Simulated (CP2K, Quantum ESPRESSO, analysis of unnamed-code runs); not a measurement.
# Levels of H_i (on a bond, by Cl) in AgCl (Fm-3m), rung by rung (CP2K)

We place the charge-transition levels of H_i (on a bond, by Cl) in AgCl (Fm-3m) with atom-centred orbitals, then repeat the energies at other levels of method to see what holds. Model: a cell of 64 host atoms with 1 H put in.

Program: CP2K 2026.2. Level of theory: CP2K Gaussian and plane waves DFT, PBEsol, SR-DZVP basis, GTH potentials; charged supercells in a uniform background, point-charge correction with alignment at far sites; energies and band edges count from a defect-free reference that was run again at each level. Results are calculated unless marked as measured.

### 1. Set-up

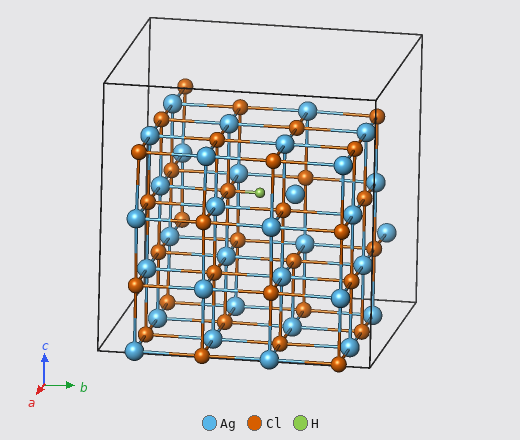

Start, viewed slightly off an axis; silver blue, chlorine orange, hydrogen green. Some periodic images of atoms are drawn too.

The cell holds 65 atoms: 32 Ag, 32 Cl and 1 H. Cell: a = 11.091 Å, b = 11.091 Å, c = 11.091 Å, α = 90.0°, β = 90.0°, γ = 90.0°. It derives from AgCl (space group Fm-3m). Nearest the centre at fractional (0.252, 0.619, 0.497): H65 at 0.00 Å, Cl31 at 1.30 Å, Ag28 at 1.44 Å, Ag19 at 3.03 Å, Ag57 at 3.05 Å, Ag25 at 3.07 Å, Ag27 at 3.07 Å, Cl24 at 3.08 Å.

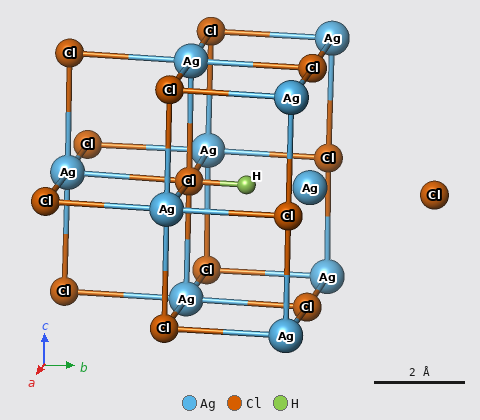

The atoms within 5 Å of the centre. Bonds to atoms that aren't drawn are left out.

Screening for the image-charge correction: ε∞ = 5.53, ε0 = 12.62, from a response run on this crystal (DFPT, PBEsol, Quantum ESPRESSO) at that run's own cell.

The cell's shortest repeat is 11.1 Å.

The lattice is that of the generated start and is not relaxed at this level, so the cell is under some stress. The defect cells started from host positions that belonged to a slightly different cell and were relaxed from there (far atoms can keep part of that offset, which is not corrected); the defect-free reference was therefore run again, with its atoms relaxed in this cell from the symmetric sites after random displacements of about 0.02 Å, and all energies, band edges, site potentials and the largest displacements by state count from it. The distances above are those of the first positions.

### 2. Band edges

Levels are counted from the valence top, which comes from the defect-free supercell, zone centre alone; the energy of the host comes from the defect-free supercell at the defects' own k-points, so that the host's part of the sampling error cancels.

The reference run again (same program, basis, grids and k-point as the defect cells; input and log not shown here) gives a total energy of -45206.885 eV, 0.169 eV below the mismatched cell, a highest filled level at 3.646 eV and a lowest empty one at 4.294 eV on its own zero.

The gap at this level is 0.65 eV.

Test of the sampling: at the zone centre alone the host's energy lies under 1 meV an atom below its value on a dense mesh of the primitive cell, both taken in plane waves, close enough for the relaxations.

### 3. Relaxing each charge state

Each state starts from the atoms near the defect displaced at random, so that no symmetry of the ideal site is imposed. An odd electron count needs spin polarisation, and the total moment is held fixed to keep the state apart from its neighbours in spin. Charge 0 is shown in full.

File defect.inp:

```
&GLOBAL
  PROJECT defect
  RUN_TYPE GEO_OPT
  PRINT_LEVEL LOW
&END GLOBAL
&FORCE_EVAL
  METHOD QS
  &DFT
    BASIS_SET_FILE_NAME BASIS_MOLOPT
    POTENTIAL_FILE_NAME GTH_POTENTIALS
    UKS T
    MULTIPLICITY 2
    &MGRID
      CUTOFF 500
      REL_CUTOFF 45
      NGRIDS 5
    &END MGRID
    &QS
      METHOD GPW
      EPS_DEFAULT 1.0E-10
      EXTRAPOLATION USE_PREV_P
    &END QS
    &SCF
      SCF_GUESS ATOMIC
      EPS_SCF 1.0E-5
      MAX_SCF 150
      ADDED_MOS 16 16
      CHOLESKY OFF
      EPS_EIGVAL 1.0E-7
      &DIAGONALIZATION ON
        ALGORITHM STANDARD
      &END DIAGONALIZATION
      &MIXING ON
        METHOD BROYDEN_MIXING
        ALPHA 0.2
        BETA 1.5
        NBUFFER 8
      &END MIXING
      &SMEAR ON
        METHOD FERMI_DIRAC
        ELECTRONIC_TEMPERATURE [K] 116.045
        FIXED_MAGNETIC_MOMENT 1
      &END SMEAR
    &END SCF
    &XC
      &XC_FUNCTIONAL
        &GGA_X_PBE_SOL
        &END GGA_X_PBE_SOL
        &GGA_C_PBE_SOL
        &END GGA_C_PBE_SOL
      &END XC_FUNCTIONAL
    &END XC
    &PRINT
      &KPOINTS ON
      &END KPOINTS
      &MULLIKEN ON
        &EACH
          QS_SCF 0
          GEO_OPT 0
          CELL_OPT 0
          MD 0
        &END EACH
        ADD_LAST NUMERIC
      &END MULLIKEN
      &MO ON
        ENERGIES T
        OCCUPATION_NUMBERS T
        &EACH
          QS_SCF 0
          GEO_OPT 0
          CELL_OPT 0
          MD 0
        &END EACH
        ADD_LAST NUMERIC
      &END MO
      &E_DENSITY_CUBE ON
        STRIDE 2 2 2
        &EACH
          QS_SCF 0
          GEO_OPT 0
          CELL_OPT 0
          MD 0
        &END EACH
        ADD_LAST NUMERIC
      &END E_DENSITY_CUBE
      &V_HARTREE_CUBE ON
        STRIDE 2 2 2
        &EACH
          QS_SCF 0
          GEO_OPT 0
          CELL_OPT 0
          MD 0
        &END EACH
        ADD_LAST NUMERIC
      &END V_HARTREE_CUBE
    &END PRINT
  &END DFT
  &SUBSYS
    &CELL
      A 11.0906520000 0.0000000000 0.0000000000
      B 0.0000000000 11.0906520000 0.0000000000
      C 0.0000000000 0.0000000000 11.0906520000
      PERIODIC XYZ
    &END CELL
    &COORD
      Ag  0.0438229375 0.0180297969 0.0290985938
      Ag  0.0640309375 2.7849077969 2.7644475938
      Ag  2.8136699375 0.0472757969 2.7889425938
      Ag  2.7771179375 2.8090207969 0.0430585938
      Cl  0.0602969375 0.0231147969 2.7912705937
      Cl  0.0313919375 2.7469407969 0.0263825938
      Cl  2.8059409375 0.0480647969 0.0312495938
      Cl  2.7975269375 2.7896017969 2.7908785938
      Ag  0.0294409375 0.0237657969 5.5293245938
      Ag  0.0435299375 2.7709917969 8.2638285938
      Ag  2.7900839375 0.0381287969 8.2860275938
      Ag  2.7866659044 2.8380127167 5.5708356464
      Cl  0.0231669375 0.0149027969 8.2662595938
      Cl  0.0711609375 2.7934017969 5.5145805937
      Cl  2.7339421544 0.0056021589 5.5387570256
      Cl  2.7771719375 2.7801687969 8.2878505938
      Ag  0.0214379375 5.5131997969 0.0409815938
      Ag  -0.0090308265 8.2994778063 2.8393878105
      Ag  2.7851706913 5.5590901240 2.8220645013
      Ag  2.7731639375 8.3009027969 0.0399725938
      Cl  -0.0230503780 5.5594942545 2.8210416841
      Cl  0.0244009375 8.2965447969 0.0654285937
      Cl  2.7571619375 5.5468537969 0.0603855938
      Cl  2.7529431961 8.2880627677 2.7685511449
      Ag  0.0823269970 5.5000396990 5.5433642846
      Ag  0.0391129473 8.3013770800 8.3341269627
      Ag  2.7451575824 5.5034491843 8.2557921818
      Ag  2.7840467452 8.3190354722 5.5858271149
      Cl  0.0802840198 5.4888846266 8.2886314290
      Cl  0.0507261031 8.2878087988 5.5152559369
      Cl  2.7954877611 5.5262484132 5.4745576327
      Cl  2.7478810055 8.2477122889 8.2786878648
      Ag  5.5391269375 0.0268297969 0.0455345938
      Ag  5.5623519375 2.7819337969 2.7879555938
      Ag  8.3135789375 0.0551277969 2.7623685937
      Ag  8.2733069375 2.7997367969 0.0289195938
      Cl  5.5534249375 0.0344267969 2.7928205938
      Cl  5.5273259375 2.7949757969 0.0479165938
      Cl  8.2738709375 0.0373557969 0.0201745938
      Cl  8.3146649375 2.8002087969 2.7655005937
      Ag  5.5252279375 0.0190527969 5.5376105938
      Ag  5.5451539375 2.7819487969 8.2931535938
      Ag  8.2859159375 0.0399637969 8.2629335938
      Ag  8.3052729375 2.7566427969 5.5266375937
      Cl  5.5503339375 0.0484117969 8.2839775938
      Cl  5.5409199375 2.7655177969 5.5382455938
      Cl  8.2881549375 0.0401547969 5.5159525937
      Cl  8.2997929375 2.8018537969 8.2867165938
      Ag  5.5209869375 5.5330677969 0.0349505938
      Ag  5.5201586688 8.3052103067 2.7488905704
      Ag  8.2563739375 5.5552147969 2.7782015937
      Ag  8.2776049375 8.3009567969 0.0295085938
      Cl  5.5346899802 5.4746564247 2.7727741788
      Cl  5.5286839375 8.2684977969 0.0175565938
      Cl  8.2851099375 5.5569657969 0.0124235938
      Cl  8.2520939375 8.3027407969 2.7895505938
      Ag  5.5429024555 5.5406965004 5.4901694080
      Ag  5.5325112964 8.2523082140 8.3222162734
      Ag  8.2648859375 5.5389977969 8.2766665938
      Ag  8.2929139375 8.2591487969 5.5258105938
      Cl  5.5366244691 5.5147452103 8.3029709253
      Cl  5.5670544331 8.3067007686 5.5199125910
      Cl  8.2754609375 5.4873137969 5.5452835938
      Cl  8.2662439375 8.2750677969 8.2620795938
      H   2.8122900717 6.8145312252 5.5126964276
    &END COORD
    &KIND Ag
      BASIS_SET DZVP-MOLOPT-SR-GTH-q11
      POTENTIAL GTH-PBE-q11
    &END KIND
    &KIND Cl
      BASIS_SET DZVP-MOLOPT-SR-GTH-q7
      POTENTIAL GTH-PBE-q7
    &END KIND
    &KIND H
      BASIS_SET DZVP-MOLOPT-SR-GTH-q1
      POTENTIAL GTH-PBE-q1
    &END KIND
    &PRINT
      &ATOMIC_COORDINATES ON
      &END ATOMIC_COORDINATES
      &CELL ON
      &END CELL
    &END PRINT
  &END SUBSYS
  &PRINT
    &FORCES ON
    &END FORCES
  &END PRINT
&END FORCE_EVAL
&MOTION
  &GEO_OPT
    OPTIMIZER BFGS
    MAX_ITER 80
    MAX_FORCE [eV*angstrom^-1] 0.04
    RMS_FORCE [eV*angstrom^-1] 0.04
    MAX_DR 5.0E-2
    RMS_DR 3.0E-2
  &END GEO_OPT
  &PRINT
    &TRAJECTORY ON
    &END TRAJECTORY
    &CELL ON
    &END CELL
    &FORCES ON
    &END FORCES
    &RESTART OFF
    &END RESTART
    &RESTART_HISTORY OFF
    &END RESTART_HISTORY
  &END PRINT
&END MOTION
```

Run with:

```bash
OMP_NUM_THREADS=1 cp2k.psmp -i defect.inp -o defect.out
```

Numbers of over 12 decimals in the logs are rounded to 6 here.

The log of the run:

```text
CP2K| version string:                                       CP2K version 2026.2
 CP2K| Input file name                                                defect.inp

[...]
GLOBAL| Basis set file name                                        BASIS_MOLOPT
 GLOBAL| Potential file name                                      GTH_POTENTIALS
[...]
GLOBAL| Project name                                                     defect
 GLOBAL| Run type                                                        GEO_OPT
[...]
GLOBAL| Total number of message passing processes                             1
 GLOBAL| Number of threads for this process                                    1
[...]
CELL| Volume [angstrom^3]:                                          1364.178608
 CELL| Vector a [angstrom]:      11.091     0.000     0.000   |a| =    11.090652
 CELL| Vector b [angstrom]:       0.000    11.091     0.000   |b| =    11.090652
 CELL| Vector c [angstrom]:       0.000     0.000    11.091   |c| =    11.090652
 CELL| Angle (b,c), alpha [degree]:                                    90.000000
 CELL| Angle (a,c), beta  [degree]:                                    90.000000
 CELL| Angle (a,b), gamma [degree]:                                    90.000000
 CELL| Numerically orthorhombic:                                             YES
 CELL| Periodicity                                                           XYZ

[...]
TOTAL NUMBERS AND MAXIMUM NUMBERS

  Total number of            - Atomic kinds:                                   3
                             - Atoms:                                         65
                             - Shell sets:                                    65
                             - Shells:                                       387
                             - Primitive Cartesian functions:                293
                             - Cartesian basis functions:                   1413
                             - Spherical basis functions:                   1221

  Maximum angular momentum of- Orbital basis functions:                        3
                             - Local part of the GTH pseudopotential:          2
                             - Non-local part of the GTH pseudopotential:      4

 MODULE QUICKSTEP: ATOMIC COORDINATES IN ANGSTROM

   Atom Kind Element         X             Y             Z       Z(eff)     Mass
[... as in the input ...]

 SCF PARAMETERS         Density guess:                                    ATOMIC
                        --------------------------------------------------------
                        max_scf:                                             150
                        max_scf_history:                                       0
                        max_diis:                                              4
                        --------------------------------------------------------
                        eps_scf:                                        1.00E-05
                        eps_scf_history:                                0.00E+00
                        eps_diis:                                       1.00E-01
                        eps_eigval:                                     1.00E-07
                        --------------------------------------------------------
                        level_shift [a.u.]:                             0.000000
                        added MOs                                        16   16
                        --------------------------------------------------------
                        Mixing method:                            BROYDEN_MIXING
                                                charge density mixing in g-space
                        --------------------------------------------------------
                        Smear method:                                FERMI_DIRAC
                        Electronic temperature [K]:                        116.0
                        Electronic temperature [a.u.]:                  3.67E-04
                        Accuracy threshold:                             1.00E-10
                        Fixed magnetic moment set to:                        1.0
                        --------------------------------------------------------
                        No outer SCF

 BFGS| Use rational function optimization for step estimation:                NO
 BFGS| Use model Hessian for initial guess:                                  YES
 BFGS| Restart Hessian:                                                       NO
 BFGS| Trust radius:                                                       0.472

[...]
***                     STARTING GEOMETRY OPTIMIZATION                      ***
 ***                                   BFGS                                  ***
[...]
Extrapolation method: initial_guess

 Spin 1

 Number of electrons:                                                        289
 Number of occupied orbitals:                                                289
 Number of molecular orbitals:                                               305

 Spin 2

 Number of electrons:                                                        288
 Number of occupied orbitals:                                                288
[...]
OPT| **************************************************************************

[...]
***                    GEOMETRY OPTIMIZATION COMPLETED                      ***
[...]
write_final_structure: Optimization converged, writing XYZ file gladly:
  defect-FINAL-1_47.xyz

 write_final_structure: Optimization converged, writing CIF file gladly:
  defect-FINAL-1_47.cif

 write_final_structure: Done!

                    Reevaluating energy at the minimum

 Extrapolation method: previous_p

 Spin 1

 Number of electrons:                                                        289
 Number of occupied orbitals:                                                289
 Number of molecular orbitals:                                               305

 Spin 2

 Number of electrons:                                                        288
 Number of occupied orbitals:                                                288
 Number of molecular orbitals:                                               304

 Number of orbital functions:                                               1221
 Number of independent orbital functions:                                   1221

 SCF WAVEFUNCTION OPTIMIZATION

  Step     Update method    Convergence         Total energy    Change
  ------------------------------------------------------------------------------
     1 Broy./Diag. 0.20E+00     0.00002665     -1661.8655067738 -1.66E+03
     2 Broy./Diag. 0.20E+00     0.00000356     -1661.8655615966 -5.48E-05

  *** SCF run converged in     2 steps ***

  Electronic density on regular grids:       -576.9999999977        0.0000000023
  Core density on regular grids:              576.9999999305       -0.0000000695
  Total charge density on r-space grids:       -0.0000000672
  Total charge density g-space grids:          -0.0000000672

  Overlap energy of the core charge distribution:               3.57314e-08
  Self energy of the core charge distribution:              -2996.516015
  Core Hamiltonian energy:                                    900.792523
  Hartree energy:                                             709.805229
  Exchange-correlation energy:                               -275.947299
  Electronic entropic energy:                                  -0.000000
  Fermi energy:                                                 0.174360

  Total energy:                                             -1661.865562
  Total energy (extrapolated to T->0):                      -1661.865562

 MO| ALPHA EIGENVALUES AND OCCUPATION NUMBERS
 MO|
 MO|  Index      Eigenvalue [a.u.]        Eigenvalue [eV]             Occupation
 [... lower levels ...]
 MO|    280               0.131215               3.570548               1.000000
 MO|    281               0.132351               3.601457               1.000000
 MO|    282               0.132508               3.605727               1.000000
 MO|    283               0.132913               3.616749               1.000000
 MO|    284               0.133377               3.629379               1.000000
 MO|    285               0.133655               3.636927               1.000000
 MO|    286               0.134028               3.647093               1.000000
 MO|    287               0.134409               3.657454               1.000000
 MO|    288               0.134816               3.668521               1.000000
 MO|    289               0.157153               4.276344               1.000000
[...]
MO| Sum:                                                             289.000000
 MO| E(Fermi):            0.201726 a.u.          5.489241 eV
 MO| Band gap:            0.056036 a.u.          1.524813 eV

 MO| BETA EIGENVALUES AND OCCUPATION NUMBERS
 MO|
 MO|  Index      Eigenvalue [a.u.]        Eigenvalue [eV]             Occupation
 [... lower levels ...]
[...]
MO|    300               0.267850               7.288571               0.000000
 MO|    301               0.270998               7.374241               0.000000
 MO|    302               0.278048               7.566066               0.000000
 MO|    303               0.281507               7.660196               0.000000
 MO|    304               0.282758               7.694246               0.000000
 MO| Sum:                                                             288.000000
 MO| E(Fermi):            0.146994 a.u.          3.999914 eV

  Integrated spin density:                                          1.0000000000
  Integrated absolute spin density:                                 1.0741786080

 The sum of alpha and beta density is written in Cube    file format to the file:

 defect-ELECTRON_DENSITY-1_47.cube

 The spin density is written in Cube    file format to the file:

 defect-SPIN_DENSITY-1_47.cube

 !-----------------------------------------------------------------------------!
                     Mulliken Population Analysis

 #  Atom  Element  Kind  Atomic population (alpha,beta) Net charge  Spin moment
       1     Ag       1         5.406860     5.373530     0.219610     0.033330
       2     Ag       1         5.416862     5.379710     0.203427     0.037152
       3     Ag       1         5.395319     5.358002     0.246679     0.037316
       4     Ag       1         5.433769     5.394026     0.172206     0.039743
       5     Cl       2         3.604160     3.609562    -0.213722    -0.005402
       6     Cl       2         3.594208     3.595124    -0.189332    -0.000916
       7     Cl       2         3.599936     3.601889    -0.201826    -0.001953
       8     Cl       2         3.593510     3.598540    -0.192050    -0.005030
       9     Ag       1         5.405922     5.371133     0.222945     0.034789
      10     Ag       1         5.412226     5.376503     0.211271     0.035723
[...]
61     Cl       2         3.614978     3.618798    -0.233776    -0.003820
      62     Cl       2         3.602547     3.605572    -0.208119    -0.003025
      63     Cl       2         3.615266     3.620762    -0.236028    -0.005497
      64     Cl       2         3.612685     3.616555    -0.229240    -0.003871
      65     H        3         0.442308     0.438818     0.118873     0.003490
 # Total charge and spin      289.000000   288.000000    -0.000000     1.000000

 !-----------------------------------------------------------------------------!

 ENERGY| Total FORCE_EVAL ( QS ) energy [hartree]          -1661.865562
```

It took 3.6 h on 1 thread of Arm Neoverse V2, shared host; peak memory 4.1 GiB.

The trajectory file begins after the first move, so step 0 below is not the start; the moves count from the displaced start. The last entry is the final structure solved once more.

(Continued in part 2 of 2.)

[Logs are printed without paths, hosts, clocks, repeated set-up lines and the standing remarks that a program may print on its own settings, such as how far it seeks lower states.]

[Hosts, paths, dates, database ids (printed as entryN), source tags and the programs' standing remarks are cut or masked in the printed files.]

[For some hosts the program warned that the k-mesh of the response run may be too coarse for force constants and the static dielectric constant; such warnings are not shown here.]

[Charge tables in the logs are Mulliken or Hirshfeld populations, whose sizes and signs can differ; where basis functions stand at a vacancy, SIESTA counts their charge against the missing atom's valence.]

[In relaxation paths of CP2K, step 0 can be the structure after the first move, since the trajectory file begins there, and the last row can be the final structure solved once more.]

[This study's Quantum ESPRESSO runs used version 7.5.]
